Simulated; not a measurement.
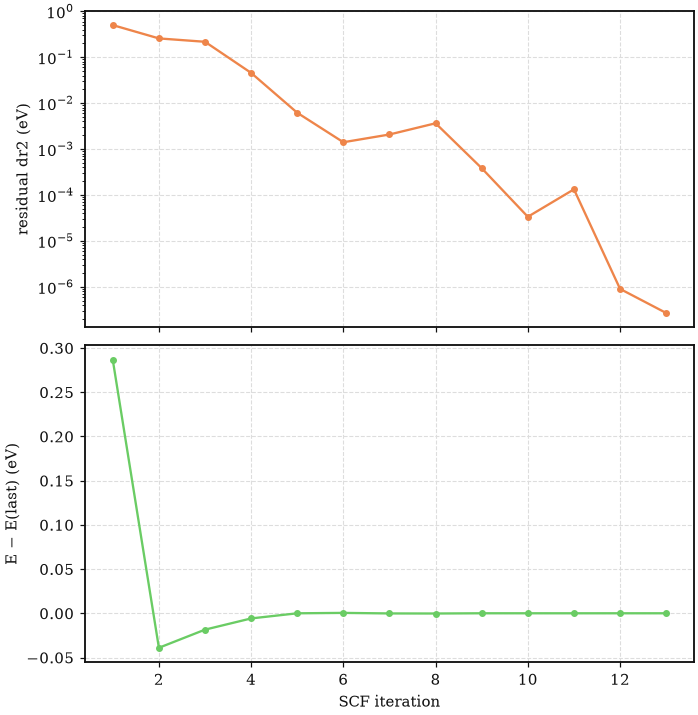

Plot: SCF iterations of a calculation: density residual dr2, Harris–Foulkes energy less its last value. Al3Ni5 (P1, 8 atoms in the cell); DFT r2SCAN, scalar-relativistic, plane waves, PAW; cutoff 500 eV, 8×8×10 k-mesh, Gaussian smearing of 0.15 eV, no spin polarisation. The starting density is a sum of atomic densities corrected by a trained network.

It did not finish: the time limit cut it off after 13 iterations. The residual is still falling at the last step (down to 2.7 × 10⁻⁷). The residual starts near 0.5 and ends near 3 × 10⁻⁷ eV.

The r2SCAN single point behind this was stopped at its time limit after 2.8 min of wall time on 2 threads of Intel Xeon Platinum 8375C (Ice Lake). Shared host; development build.
